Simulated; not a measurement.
# H_i (bond centre, by S) in CdS (F-43m): charge-transition levels and formation energies

Aim: at which Fermi levels does H_i (bond centre, by S) in CdS (F-43m) change its charge? The model is a cell of 54 host atoms with 1 H put in.

Program: an electronic-structure code. Level of theory: place-levels on r2SCAN runs: charge-transition levels and formation energies with image-charge correction and potential alignment at the atomic sites; PAW set soft_1. Results are calculated unless marked as measured.

## 1. Starting point

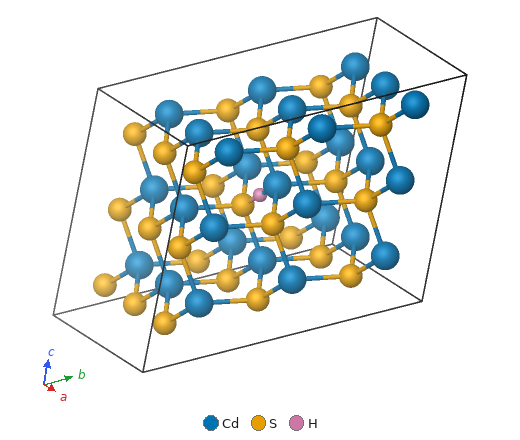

The starting structure, seen slightly off an axis (cadmium blue, sulfur orange, hydrogen pink).

The cell holds 55 atoms: 27 Cd, 27 S and 1 H. Cell: a = 12.471 Å, b = 12.471 Å, c = 12.471 Å, α = 60.0°, β = 60.0°, γ = 60.0°. It derives from CdS (space group F-43m). Nearest the centre at fractional (0.292, 0.625, 0.625): H55 at 0.00 Å, Cd35 at 1.27 Å, S10 at 1.27 Å, S28 at 3.20 Å, S16 at 3.20 Å, S12 at 3.20 Å, Cd29 at 3.20 Å, Cd33 at 3.20 Å.

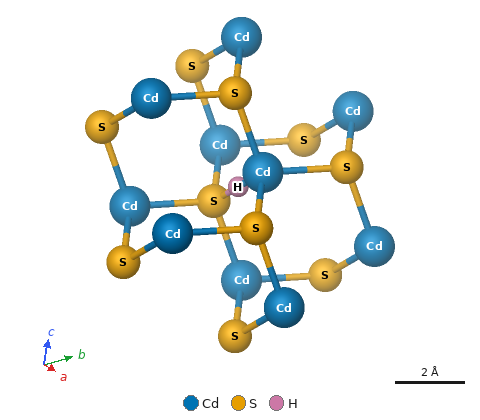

The atoms within 5 Å of the centre.

As a file:

```xyz
55
Lattice="0.0000 8.8180 8.8180 8.8180 0.0000 8.8180 8.8180 8.8180 0.0000" Properties=species:S:1:pos:R:3 pbc="T T T"
Cd    0.0000    0.0000    0.0000
S     4.4090    4.4090    4.4090
Cd    2.9393    2.9393    0.0000
S     7.3484    7.3484    4.4090
Cd    5.8787    5.8787    0.0000
S    10.2877   10.2877    4.4090
Cd    2.9393    0.0000    2.9393
S     7.3484    4.4090    7.3484
Cd    5.8787    2.9393    2.9393
S    10.2877    7.3484    7.3484
Cd    8.8180    5.8787    2.9393
S    13.2270   10.2877    7.3484
Cd    5.8787    0.0000    5.8787
S    10.2877    4.4090   10.2877
Cd    8.8180    2.9393    5.8787
S    13.2270    7.3484   10.2877
Cd   11.7574    5.8787    5.8787
S    16.1664   10.2877   10.2877
Cd    0.0000    2.9393    2.9393
S     4.4090    7.3484    7.3484
Cd    2.9393    5.8787    2.9393
S     7.3484   10.2877    7.3484
Cd    5.8787    8.8180    2.9393
S    10.2877   13.2270    7.3484
Cd    2.9393    2.9393    5.8787
S     7.3484    7.3484   10.2877
Cd    5.8787    5.8787    5.8787
S    10.2877   10.2877   10.2877
Cd    8.8180    8.8180    5.8787
S    13.2270   13.2270   10.2877
Cd    5.8787    2.9393    8.8180
S    10.2877    7.3484   13.2270
Cd    8.8180    5.8787    8.8180
S    13.2270   10.2877   13.2270
Cd   11.7574    8.8180    8.8180
S    16.1664   13.2270   13.2270
Cd    0.0000    5.8787    5.8787
S     4.4090   10.2877   10.2877
Cd    2.9393    8.8180    5.8787
S     7.3484   13.2270   10.2877
Cd    5.8787   11.7574    5.8787
S    10.2877   16.1664   10.2877
Cd    2.9393    5.8787    8.8180
S     7.3484   10.2877   13.2270
Cd    5.8787    8.8180    8.8180
S    10.2877   13.2270   13.2270
Cd    8.8180   11.7574    8.8180
S    13.2270   16.1664   13.2270
Cd    5.8787    5.8787   11.7574
S    10.2877   10.2877   16.1664
Cd    8.8180    8.8180   11.7574
S    13.2270   13.2270   16.1664
Cd   11.7574   11.7574   11.7574
S    16.1664   16.1664   16.1664
H    11.0225    8.0832    8.0832
```

Known beforehand: the electronic dielectric constant, 6.49, and the static one, 10.34, computed on the host (DFPT, PBEsol, on the r2SCAN cell), and a cell off the functional's own equilibrium shifts the ionic part.

The cell's shortest repeat is 12.5 Å.

## 2. Charge states

A transition level is the Fermi level at which two charge states cost the same, so each charge needs its own total energy, at its own relaxed structure.

Each atom starts 0.05 Å or so off its site in a random direction: a symmetric start keeps its symmetry, and would miss off-centre moves and Jahn–Teller distortions. Forces are taken at one point at (¼, ¼, ¼). The cell holds 1 electron more than the neutral one, with a uniform background that keeps it neutral on the whole.

The sampling was tested on the host first: at the k-points planned (1x1x1 shifted 0.25 0.25 0.25) its energy lies 0.033 eV an atom from the dense-mesh value, so the final energies take a denser sampling.

One of the inputs; charge, spin and start change from state to state.

qm1.relax/input.yaml reads:

```yaml
crystal:
  lattice:
    - [0.0, 2.93934313, 2.93934313]
    - [2.93934313, 0.0, 2.93934313]
    - [2.93934313, 2.93934313, 0.0]
  atoms:
    - { symbol: Cd, position: [0.0, 0.0, 0.0] }
    - { symbol: S, position: [0.75, 0.75, 0.75] }
  supercell: [3, 3, 3]
  defects: [{ interstitial: { symbol: H, position: [0.291667, 0.625, 0.625] } }]
total_charge: -1
basis:
  ecutwfc: 500
  xc_grid: 2
hamiltonian:
  xc: r2scan
  pseudopotentials: { kind: paw, paw: { folder: soft_1 } }
kpoints:
  mp_grid: { grid: [1, 1, 1], shift: [0.25, 0.25, 0.25] }
scf:
  occupations: { method: fixed }
  max_iter: 60
output:
  forces: true
  charged_corrections: { epsilon: 6.49, static_epsilon: 10.34 }
relax:
  f_tol: 0.02
  max_steps: 80
  random_displacement: { amplitude: 0.05, seed: 8543 }
checkpoint:
  write: "../qm1.relax.run"
  compress: false
  write_wavefunctions: true
  write_every: 100000
```

Command:

```console
dft run input.yaml --threads 4 --pin off --max-ram 15073MiB --backend cpu --events-out ev --progress --plain --runs-dir out
```

Defect states can disperse in a cell of this size, so the energy is taken again at a 2×2×2 shifted mesh, on the relaxed structure.

The run of this state that the levels use, under r2SCAN:

qm1.point/input.yaml reads:

```yaml
crystal:
  checkpoint: "../qm1.relax.run"
  host: checkpoint
total_charge: -1
basis:
  ecutwfc: 500
  xc_grid: 2
hamiltonian:
  xc: r2scan
  pseudopotentials: { kind: paw, paw: { folder: soft_1 } }
kpoints:
  mp_grid: { grid: [2, 2, 2], shift: [0.5, 0.5, 0.5] }
scf:
  occupations: { method: fermi_dirac, width: 0.01 }
  max_iter: 60
output:
  forces: true
  eigenvalues: true
  charged_corrections:
    epsilon: 6.49
    static_epsilon: 10.34
    defect_position: [0.291667, 0.625, 0.625]
  eigenstates: { localisation: true }
  populations: true
  band_densities: [{ bands: [v1, v1] }, { bands: [c1, c1] }]
  write_density: true
  write_potential: true
  volumetric_format: npy
  elf: true
checkpoint:
  read: "../qm1.relax.run"
  write: "../qm1.point.run"
  compress: false
  write_wavefunctions: false
  write_every: 100000
```

Relaxations under r2SCAN at one point at (¼, ¼, ¼); times on 4 threads of Arm Neoverse V2, shared host:

```
charge  moment (μB)  occupations    outcome  steps  largest displacement against the far atoms (Å)     time
    −1            0        fixed  converged      9                                            0.79  5.7 min
     0            1        fixed  converged      9                                            0.77   13 min
    +1            0        fixed  converged      9                                            0.76  6.1 min
```

Single points under r2SCAN at a 2×2×2 shifted mesh; times on 4 threads of Arm Neoverse V2, shared host:

```
charge  moment (μB)  occupations    outcome     time
    −1            0  fermi-dirac  converged  4.8 min
     0            1  fermi-dirac  converged   13 min
    +1            0  fermi-dirac  converged  4.6 min
```

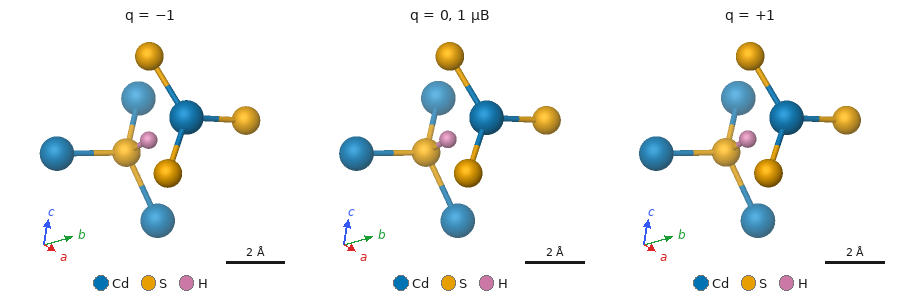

The structures near the centre after relaxation with r2SCAN, by charge.

Distances (Å) from H55 to the nearest atoms after relaxation with r2SCAN:

```
charge  moment (μB)      1.       2.       3.       4.       5.      6.
    −1            0  S 1.34  Cd 2.36  Cd 3.18  Cd 3.19  Cd 3.20  S 3.45
     0            1  S 1.34  Cd 2.35  Cd 3.18  Cd 3.18  Cd 3.19  S 3.46
    +1            0  S 1.34  Cd 2.35  Cd 3.18  Cd 3.18  Cd 3.20  S 3.45
```

## 3. Levels against the band edges, r2SCAN

A charged cell interacts with its images and the background, and its potential has another zero than the host's. place-levels removes the first by a point-charge model, screened by the static dielectric constant since the ions have relaxed around the charge, and the second by comparing potentials at atoms far from the defect.

The host is a run of the defect-free crystal in the same cutoffs, grids and k-points, so that basis and sampling errors cancel in part in the differences. The host is run in a cell of 2 atoms on a matching mesh. Its band edges are searched through the zone by a band path, so the gap is smaller than, or equal to, that on the mesh. Chemical potentials are energies per atom of H (H2 molecule), run with the same functional and cutoff.

levels.point.yaml reads:

```yaml
host:
  run: host.point.run
states: [qm1.point.run, q0_M1.point.run, qp1.point.run]
geometry_from:
  qm1.point.run: qm1.relax.run
  q0_M1.point.run: q0_M1.relax.run
  qp1.point.run: qp1.relax.run
  host.point.run: host.relax.run
chemical_potentials:
  H:
    energy: -15.945394
    dataset: "<sha256 of the dataset>"
epsilon: 6.49
static_epsilon: 10.34
vertical:
  - { from: qm1.point.run, to: qm1.point_neutral.run }
  - { from: qp1.point.run, to: qp1.point_neutral.run }
```

Command:

```console
dft place-levels levels.point.yaml -- --threads 4 --pin off --max-ram 15073MiB
```

Numbers of over 12 decimals in the logs are rounded to 6 here.

The program printed:

```text
[... repeated set-up lines and file paths are left out, and long positions are rounded to six places ...]
(+1/0) 1.553 eV above the valence edge (+2.308 eV without the band-filling correction), in the conduction band; not on the lower envelope
(0/-1) 1.546 eV above the valence edge (+2.533 eV without the band-filling correction), in the conduction band; not on the lower envelope
(+1/-1) 1.550 eV above the valence edge (+2.420 eV without the band-filling correction), in the conduction band: charges between them are lowest nowhere
formation energy of charge +1: -0.176 eV with the Fermi level at the valence edge
formation energy of charge 0: +1.378 eV with the Fermi level at the valence edge
formation energy of charge -1: +2.924 eV with the Fermi level at the valence edge
vertical -1 to 0: no energy, since no alignment is typed
  the change from vertical[0].from (qm1.point.run) to vertical[0].to (qm1.point_neutral.run): by its potential at epsilon 6.49 it stands at 0.374 0.707 0.705, with an rms radius of about 6.6 Å (3.8 3.8 3.8 Å across the planes of the cell's vectors); [...]
vertical +1 to 0: no energy, since no alignment is typed
  the change from vertical[1].from (qp1.point.run) to vertical[1].to (qp1.point_neutral.run): by its potential at epsilon 6.49 it stands at 0.353 0.687 0.687, with an rms radius of about 6.1 Å (3.5 3.5 3.5 Å across the planes of the cell's vectors); [...]
  edges by r2scan, gap 1.537 eV; the host is sampled to repeats of 24.94 Å
  the defect's cells are sampled to repeats of 24.94 Å, like sampling
  charge +1: -247765.5306 eV with its correction of +0.195 eV, at epsilon 10.34, aligned at sites: +0.0141 eV, mean over 16 atomic sites at or beyond 6.24 Å from the defect at [0.2917, 0.6250, 0.6250], with +0.000000 for the charge's moments and without [...]
  charge 0: +0.000 eV for its dipole among its images, +0.005 omitted
  charge -1: -247748.0510 eV with its correction of +0.025 eV, at epsilon 10.34, aligned at sites: +0.1559 eV, mean over 16 atomic sites at or beyond 6.24 Å from the defect at [0.2917, 0.6250, 0.6250], with -0.000000 for the charge's moments and without [...]
  of states[2] (qp1.point.run): it parts from the run at its places by a charge that spreads by about 3.5 Å along one vector (1.8 Å or more is wide), by its potential at epsilon 6.49, taken for that of held ions (one typed too small widens it), where the cell [...]
  of states[1] (q0_M1.point.run): a band-filling correction moves a carrier to the host's band edge, which changes its energy by -0.754 eV; [...]
  of states[0] (qm1.point.run): how wide its charge is, is not read beside other atoms or cores, and a band state would take no correction. [...]
  of vertical[0].from (qm1.point.run): it parts from the run at its places by a charge that spreads by about 3.8 Å along one vector (1.8 Å or more is wide), by its potential at epsilon 6.49, taken for that of held ions (one typed too small widens it), where [...]
  of vertical[0].to (qm1.point_neutral.run): its moments are held at its close (magnetization.spin_locking), by a field of 0.343 eV a Bohr magneton, and its energy and levels are of the state that this holds: a run that lets them go can end lower; [...]
  of vertical[1].from (qp1.point.run): it parts from the run at its places by a charge that spreads by about 3.5 Å along one vector (1.8 Å or more is wide), by its potential at epsilon 6.49, taken for that of held ions (one typed too small widens it), where [...]
  of vertical[1].to (qp1.point_neutral.run): its moments are held at its close (magnetization.spin_locking), by a field of 0.345 eV a Bohr magneton, and its energy and levels are of the state that this holds: a run that lets them go can end lower; [...]
```

It took 0.28 s on 4 threads of Arm Neoverse V2, shared host.

Under r2SCAN the gap is 1.54 eV, (+1/0) 1.55 (outside the gap) (with band filling), (0/−1) 1.55 (outside the gap) (with band filling) eV.

Levels between the charges placed, in eV above the valence top:

```
        gap (eV)  (+1/0)  (0/−1)
r2SCAN      1.54    1.55    1.55
```

Corrections by state:

```
charge  moment (μB)  image terms and alignment (eV)  band filling (eV)  ε used  over the lowest of its charge, as the program ranks them, band filling apart (eV)
    +1          0.0                           0.195                  -   10.34                                                                              0.000
     0          1.0                           0.000             -0.754       -                                                                              0.000
    −1          0.0                           0.025             -1.741   10.34                                                                              0.000
```

The charged structures listed were also run neutral, and place-levels reads from each pair, by the potential or the spins, how wide the charge is by which they differ; that can be the carrier of either run.

```
charge  rms radius (Å)  spread where it is widest against the cell (Å)  wide from (Å)  reading
    +1             6.1                                            3.52           1.76     wide
    −1             6.6                                            3.84           1.76     wide
```

The neutral runs of these pairs need not share the spin of the lowest neutral state, and very wide values only mean spread over the cell.

From the program's caveats on the states, each cut to its opening words:

- charge +1: it parts from the run at its places by a charge that spreads by about 3.5 Å along one vector (1.8 Å or more is wide), by its potential at epsilon 6.49, taken [...]
- charge 0 (1 μB): a band-filling correction moves a carrier to the host's band edge, which changes its energy by -0.754 eV
- charge 0 (1 μB): its moments are held at its close (magnetization.spin_locking), by a field of 0.344 eV a Bohr magneton, and its energy and levels are of the state that this [...]
- charge 0 (1 μB): flagged: stability check not made
- charge −1: how wide its charge is, is not read beside other atoms or cores, and a band state would take no correction
- charge −1: a band-filling correction moves a carrier to the host's band edge, which changes its energy by -1.741 eV

The host's formation energy from the elements is -0.806 eV per atom; it sets how far the chemical potentials can move.

Limit set by the element alone; other compounds of these elements are not counted. Chemical potentials from the elements' reference states: Cd 0.00 eV, S -1.61 eV, H 0.00 eV. Formation energy by charge state (Cd-rich; gap 1.54 eV):

```
charge  at valence top (eV)  at conduction bottom (eV)  correction included (eV)
    +1                -0.18                       1.36                      0.20
     0                 1.38                       1.38                     -0.75
    −1                 2.92                       1.39                     -1.72
```

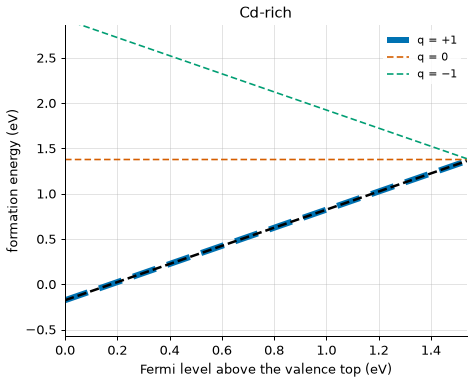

Formation energy against Fermi level; the thick line follows the lowest charge state.

(Part 1 of 2 ends here.)

[Logs are printed without paths, hosts, clocks, repeated set-up lines and the standing remarks that a program may print on its own settings, such as how far it seeks lower states.]

[Hosts, paths, dates, database ids (printed as entryN), source tags and the programs' standing remarks are cut or masked in the printed files.]

[Where a table of states has a column of steps, it counts the stored structures, which are thinned; the runs took as many ionic steps or more.]

[A defect's name tells the site on which it was built; relaxed atoms can leave that site.]

[For some hosts the program warned that the k-mesh of the response run may be too coarse for force constants and the static dielectric constant; such warnings are not shown here.]
